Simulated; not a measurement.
**Molecular dynamics of BSiH7O4 (part 1 of 2)**

BSiH7O4, computed with RKS BLYP-d4/6-31G*.

The geometry comes from this level: PBE0-D4/def2-TZVP. Figures and captions count atoms from 1; the log counts them from 0 in places.

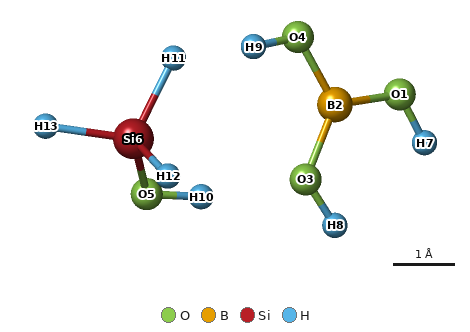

*The structure as given in the input (ball-and-stick view, seen at a tilt; atoms are numbered from 1 in the order of the input). Sticks are drawn by distance; a stretched bond gets none, so the picture shows separate pieces.*

Input file:
```yaml
crystal:
  periodic: [false, false, false]
  atoms:
    - {symbol: O, position_ang: [-2.959766, 1.177613, 0.498483]}
    - {symbol: B, position_ang: [-1.712994, 0.641009, 0.379281]}
    - {symbol: O, position_ang: [-0.889695, 0.833313, -0.723704]}
    - {symbol: O, position_ang: [-1.267855, -0.117061, 1.406287]}
    - {symbol: O, position_ang: [1.205257, -0.956256, -1.238129]}
    - {symbol: Si, position_ang: [2.267280, -0.968892, 0.005512]}
    - {symbol: H, position_ang: [-3.272476, 1.691573, -0.245394]}
    - {symbol: H, position_ang: [-1.241708, 1.397888, -1.413081]}
    - {symbol: H, position_ang: [-0.375167, -0.458008, 1.296552]}
    - {symbol: H, position_ang: [0.484019, -0.310294, -1.187933]}
    - {symbol: H, position_ang: [1.545641, -0.955262, 1.319817]}
    - {symbol: H, position_ang: [3.179733, 0.206815, 0.005504]}
    - {symbol: H, position_ang: [3.058131, -2.217242, -0.088296]}
basis:
  gaussian: {orbitals: "6-31G*"}
hamiltonian: {xc: {name: BLYP}, dispersion: d4}
md: {timestep: 0.5 fs, n_steps: 20, ensemble: nvt_nose_hoover, temperature: 300, initial_velocities: maxwell_boltzmann, seed: 621}
```

Machine: 4 threads of Arm Neoverse V2, 23 GiB of memory available, shared host.

Launch command:
```bash
dft run in.yaml --threads 4 --pin off --events-out ev --progress --plain --max-ram 11315MiB
```

What the program printed:
```
Functional definition: BLYP
  name "BLYP"
  cite "Becke, Phys. Rev. A 38, 3098 (1988) doi:10.1103/PhysRevA.38.3098"
  cite "Lee, Yang & Parr, Phys. Rev. B 37, 785 (1988) doi:10.1103/PhysRevB.37.785"
  parameter beta = 0.0042
  parameter a = 0.04918
  parameter b = 0.132
  parameter c = 0.2533
  parameter d = 0.349
  exchange = b88_x(beta = beta)
  correlation = lyp_c(a = a, b = b, c = c, d = d)
1211 factors; their error is unknown
mean field evaluation 1: about -16840.8187 eV, gradient 1.0e2 eV
mean field evaluation 2: about -16787.1416 eV, gradient 1.9e2 eV
mean field evaluation 4: about -16857.4011 eV, gradient 1.4e1 eV
mean field evaluation 8: about -16857.7111 eV, gradient 7.0e-2 eV
mean field evaluation 16: about -16857.6283 eV, gradient 2.9e-5 eV
mean field -16857.62833073 eV, -619.5064146434 hartree, gradient 2.9e-5 eV, S^2 0.000000; 0 other end points of the search recorded, 0 dependent functions left out
the calculation of the forces begins
reference -16857.62868508 eV, -619.5064276657 hartree; 29, 29 occupied and 79, 79 virtual orbitals, 1211 factors
md step     0: t =     0.00 fs  T =   300.0 K  F+E_penalty+E_count = -16858.10386679 eV  E_kin = 0.426558 eV  conserved = -16857.67730879 eV  (28 SCF iters)
these checks for a lower state are left out or cut short: starts, cluster_reference, orbital_swaps, neighbouring_geometries, increment
1211 factors; their error is unknown
mean field -16857.63433326 eV, -619.5066352324 hartree, gradient 2.5e-5 eV, S^2 0.000000; 0 other end points of the search recorded, 0 dependent functions left out
[... from here on the field's lines of each further geometry are left out, up to the last ...]
md step     1: t =     0.50 fs  T =   304.1 K  F+E_penalty+E_count = -16858.10996417 eV  E_kin = 0.432453 eV  conserved = -16857.67751115 eV  (29 SCF iters, 3 dispersion substeps)
md step     2: t =     1.00 fs  T =   292.6 K  F+E_penalty+E_count = -16858.09317748 eV  E_kin = 0.416045 eV  conserved = -16857.67713249 eV  (29 SCF iters, 3 dispersion substeps)
md step     3: t =     1.50 fs  T =   268.8 K  F+E_penalty+E_count = -16858.05871669 eV  E_kin = 0.382264 eV  conserved = -16857.67645277 eV  (28 SCF iters, 3 dispersion substeps)
md step     4: t =     2.00 fs  T =   239.9 K  F+E_penalty+E_count = -16858.01681691 eV  E_kin = 0.341064 eV  conserved = -16857.67575496 eV  (29 SCF iters, 3 dispersion substeps)
md step     5: t =     2.50 fs  T =   213.2 K  F+E_penalty+E_count = -16857.97833302 eV  E_kin = 0.303119 eV  conserved = -16857.67522166 eV  (29 SCF iters, 3 dispersion substeps)
md step     6: t =     3.00 fs  T =   194.6 K  F+E_penalty+E_count = -16857.95169516 eV  E_kin = 0.276762 eV  conserved = -16857.67494937 eV  (30 SCF iters, 3 dispersion substeps)
md step     7: t =     3.50 fs  T =   187.2 K  F+E_penalty+E_count = -16857.94120301 eV  E_kin = 0.266243 eV  conserved = -16857.67498975 eV  (28 SCF iters, 3 dispersion substeps)
md step     8: t =     4.00 fs  T =   190.5 K  F+E_penalty+E_count = -16857.94614580 eV  E_kin = 0.270836 eV  conserved = -16857.67535746 eV  (29 SCF iters, 3 dispersion substeps)
md step     9: t =     4.50 fs  T =   200.3 K  F+E_penalty+E_count = -16857.96067434 eV  E_kin = 0.284753 eV  conserved = -16857.67599202 eV  (29 SCF iters, 3 dispersion substeps)
md step    10: t =     5.00 fs  T =   209.8 K  F+E_penalty+E_count = -16857.97494243 eV  E_kin = 0.298333 eV  conserved = -16857.67670976 eV  (30 SCF iters, 3 dispersion substeps)
md step    11: t =     5.50 fs  T =   211.8 K  F+E_penalty+E_count = -16857.97817478 eV  E_kin = 0.301118 eV  conserved = -16857.67719198 eV  (30 SCF iters, 3 dispersion substeps)
md step    12: t =     6.00 fs  T =   201.7 K  F+E_penalty+E_count = -16857.96365943 eV  E_kin = 0.286743 eV  conserved = -16857.67708993 eV  (29 SCF iters, 3 dispersion substeps)
md step    13: t =     6.50 fs  T =   181.3 K  F+E_penalty+E_count = -16857.93384984 eV  E_kin = 0.257771 eV  conserved = -16857.67629317 eV  (30 SCF iters, 3 dispersion substeps)
md step    14: t =     7.00 fs  T =   159.4 K  F+E_penalty+E_count = -16857.90152987 eV  E_kin = 0.226584 eV  conserved = -16857.67520034 eV  (30 SCF iters, 3 dispersion substeps)
md step    15: t =     7.50 fs  T =   147.1 K  F+E_penalty+E_count = -16857.88344927 eV  E_kin = 0.209161 eV  conserved = -16857.67458461 eV  (31 SCF iters, 3 dispersion substeps)
md step    16: t =     8.00 fs  T =   150.7 K  F+E_penalty+E_count = -16857.88887872 eV  E_kin = 0.214281 eV  conserved = -16857.67493988 eV  (28 SCF iters, 3 dispersion substeps)
md step    17: t =     8.50 fs  T =   166.6 K  F+E_penalty+E_count = -16857.91245610 eV  E_kin = 0.236862 eV  conserved = -16857.67599062 eV  (29 SCF iters, 3 dispersion substeps)
md step    18: t =     9.00 fs  T =   184.0 K  F+E_penalty+E_count = -16857.93814899 eV  E_kin = 0.261627 eV  conserved = -16857.67698469 eV  (29 SCF iters, 3 dispersion substeps)
md step    19: t =     9.50 fs  T =   192.4 K  F+E_penalty+E_count = -16857.95033178 eV  E_kin = 0.273515 eV  conserved = -16857.67735473 eV  (29 SCF iters, 3 dispersion substeps)
the calculation of the forces begins
reference -16857.46545917 eV, -619.5004292239 hartree; 29, 29 occupied and 79, 79 virtual orbitals, 1211 factors
1211 factors; their error is unknown
mean field evaluation 192: about -16857.4651 eV, gradient 7.5e-4 eV
mean field -16857.46510527 eV, -619.5004162184 hartree, gradient 2.5e-5 eV, S^2 0.000000; 1 other end points of the search recorded, 0 dependent functions left out
the calculation of the forces begins
reference -16857.46545917 eV, -619.5004292239 hartree; 29, 29 occupied and 79, 79 virtual orbitals, 1211 factors
md step    20: t =    10.00 fs  T =   187.2 K  F+E_penalty+E_count = -16857.94256060 eV  E_kin = 0.266158 eV  conserved = -16857.67702228 eV  (29 SCF iters, 3 dispersion substeps)
```

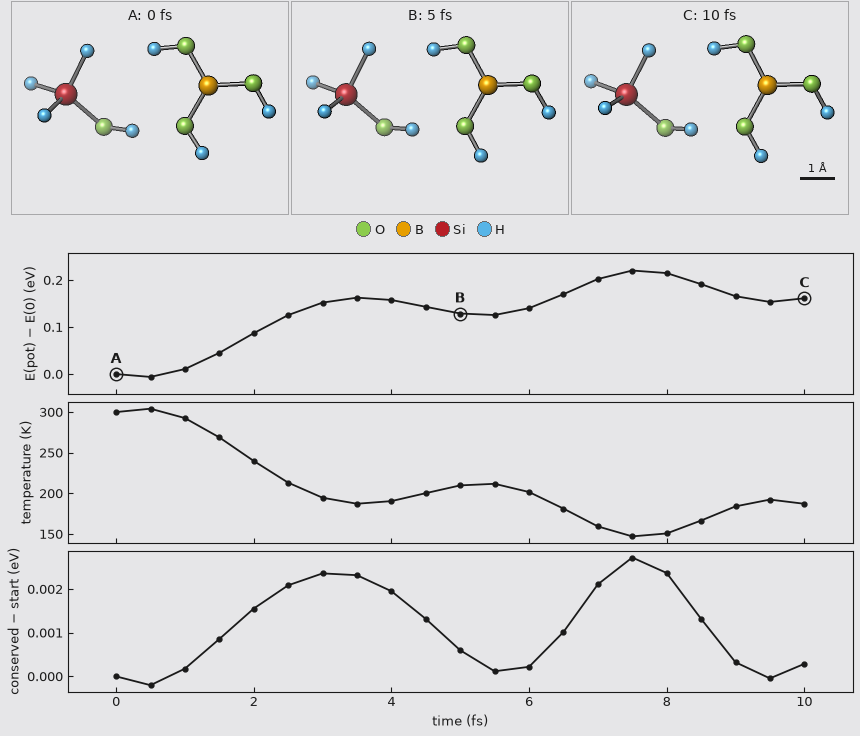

*Frames of the molecular dynamics (ball-and-stick, seen at a tilt) above the curves, on which the letters mark them.*

The trajectory kept here has 21 frames over 10 fs. The temperature starts at 300 K, ranges from 147 to 304 K and averages 181 K over the second half. The potential energy ends 0.161 eV above its first value. The conserved quantity stays within 0.0029 eV. After an unweighted best fit of the last frame on the first, the root-mean-square displacement is 0.10 Å.

```
Total energy: -16857.94291449 eV, -619.5179753835 hartree
Atom 0 at    -2.919141     1.166203     0.478744 Å, force    -1.414570     0.305463     0.193119 eV/Å
Atom 1 at    -1.693855     0.608051     0.380363 Å, force     0.203513     0.302382    -0.114658 eV/Å
Atom 2 at    -0.881195     0.845992    -0.740212 Å, force     0.761285    -0.237529    -0.484508 eV/Å
Atom 3 at    -1.276059    -0.106992     1.467118 Å, force     0.423120    -0.090549    -0.370360 eV/Å
Atom 4 at     1.168650    -0.939424    -1.268495 Å, force     1.081711    -0.298234     0.073044 eV/Å
Atom 5 at     2.258363    -0.961454     0.003435 Å, force     0.169659    -1.161668     0.451922 eV/Å
Atom 6 at    -3.261403     1.504798    -0.364683 Å, force    -0.081601     0.185870    -0.085101 eV/Å
Atom 7 at    -1.214059     1.337958    -1.530453 Å, force    -0.066670    -0.279827     0.738386 eV/Å
Atom 8 at    -0.373701    -0.452687     1.316050 Å, force     0.199007    -0.160570     0.204771 eV/Å
Atom 9 at     0.538358    -0.220872    -1.092069 Å, force    -0.911174     0.603746    -0.236586 eV/Å
Atom 10 at     1.476727    -1.040524     1.288921 Å, force    -0.077205     0.018869     0.160129 eV/Å
Atom 11 at     3.150478     0.230184     0.263108 Å, force     0.005160    -0.118966    -0.413100 eV/Å
Atom 12 at     3.036497    -2.304310    -0.055668 Å, force    -0.292234     0.931013    -0.117056 eV/Å
Dipole moment:    -0.152922     0.501906    -0.518511 e Å
```

Trajectory as extended XYZ (Å, eV, eV/Å), 16 of the 21 frames kept, from step=0 to step=20:
```
13
Properties=species:S:1:pos:R:3:forces:R:3 step=0 time_fs=0.0 energy=-16858.10387 temperature=300.0
O    -2.9598    1.1776    0.4985   -0.4754  -0.1691   0.8212
B    -1.7130    0.6410    0.3793   -0.0058   0.0028  -0.0366
O    -0.8897    0.8333   -0.7237    0.8818  -0.4086  -0.0089
O    -1.2679   -0.1171    1.4063   -0.5336  -0.1507   0.7177
O     1.2053   -0.9563   -1.2381   -0.0166  -0.6260  -0.8056
Si    2.2673   -0.9689    0.0055    0.3125   0.0814   0.3997
H    -3.2725    1.6916   -0.2454   -0.2467   0.4599  -0.7042
H    -1.2417    1.3979   -1.4131   -0.3312   0.5241  -0.6449
H    -0.3752   -0.4580    1.2966    0.7440  -0.2689  -0.1322
H     0.4840   -0.3103   -1.1879   -0.6190   0.5554   0.0315
H     1.5456   -0.9553    1.3198   -0.0350  -0.0034   0.2556
H     3.1797    0.2068    0.0055    0.2019   0.1670   0.0876
H     3.0581   -2.2172   -0.0883    0.1233  -0.1637   0.0191
13
Properties=species:S:1:pos:R:3:forces:R:3 step=1 time_fs=0.5 energy=-16858.10996 temperature=304.1
O    -2.9553    1.1761    0.4974   -0.7609   0.0514   0.6324
B    -1.7127    0.6389    0.3803    0.0437   0.0673  -0.1632
O    -0.8904    0.8337   -0.7231    0.6766   0.0347  -0.6300
O    -1.2694   -0.1156    1.4087   -0.0886  -0.3493   0.7045
O     1.2038   -0.9556   -1.2390    0.1914  -0.7541  -0.7926
Si    2.2671   -0.9689    0.0045    0.1225   0.2486   0.5840
H    -3.2755    1.6842   -0.2546   -0.1335   0.2927  -0.4747
H    -1.2409    1.4030   -1.4332   -0.0589   0.0164   0.0203
H    -0.3691   -0.4594    1.2946    0.3614  -0.1260  -0.0707
H     0.4927   -0.3064   -1.1778   -0.8269   0.7214   0.0132
H     1.5367   -0.9603    1.3252    0.0316   0.0009   0.1216
H     3.1778    0.2099    0.0210    0.1832   0.1427   0.0613
H     3.0466   -2.2101   -0.0849    0.2583  -0.3467  -0.0063
13
Properties=species:S:1:pos:R:3:forces:R:3 step=3 time_fs=1.5 energy=-16858.05872 temperature=268.8
O    -2.9467    1.1732    0.4953   -1.3761   0.5441   0.1368
B    -1.7121    0.6349    0.3822    0.1518   0.1703  -0.3870
O    -0.8914    0.8346   -0.7224    0.4035   0.7048  -1.6460
O    -1.2724   -0.1130    1.4137    0.7870  -0.7290   0.6513
O     1.2009   -0.9546   -1.2411    0.2867  -0.7196  -0.7392
Si    2.2667   -0.9688    0.0026   -0.2198   0.5779   0.9144
H    -3.2820    1.6710   -0.2756    0.1466  -0.0924   0.0966
H    -1.2391    1.4124   -1.4719    0.3397  -0.7726   1.1189
H    -0.3553   -0.4627    1.2903   -0.3969   0.1568   0.0609
H     0.5039   -0.2931   -1.1575   -0.9102   0.7609  -0.0363
H     1.5192   -0.9702    1.3365    0.1562   0.0123  -0.1281
H     3.1752    0.2172    0.0522    0.1271   0.0684   0.0075
H     3.0258   -2.1988   -0.0783    0.5044  -0.6820  -0.0500
13
Properties=species:S:1:pos:R:3:forces:R:3 step=4 time_fs=2.0 energy=-16858.01682 temperature=239.9
O    -2.9428    1.1718    0.4944   -1.6603   0.7606  -0.0964
B    -1.7117    0.6329    0.3830    0.2092   0.2048  -0.4749
O    -0.8918    0.8352   -0.7224    0.3501   0.8887  -1.9663
O    -1.2738   -0.1118    1.4164    1.1330  -0.8731   0.6146
O     1.1995   -0.9543   -1.2424    0.1721  -0.5450  -0.6897
Si    2.2665   -0.9686    0.0018   -0.3568   0.7129   1.0527
H    -3.2850    1.6643   -0.2861    0.2762  -0.2568   0.3604
H    -1.2372    1.4147   -1.4878    0.4454  -1.0091   1.4791
H    -0.3495   -0.4639    1.2883   -0.6897   0.2639   0.1208
H     0.5061   -0.2838   -1.1474   -0.7829   0.6212  -0.0769
H     1.5110   -0.9752    1.3418    0.2102   0.0191  -0.2359
H     3.1744    0.2211    0.0679    0.0931   0.0221  -0.0205
H     3.0171   -2.1954   -0.0752    0.6004  -0.8095  -0.0668
```

Time and hardware: the run behind this (13 atoms in its input) took 25 s (wall time) on 4 threads of Arm Neoverse V2. The machine was shared with other jobs. The program was a development build.
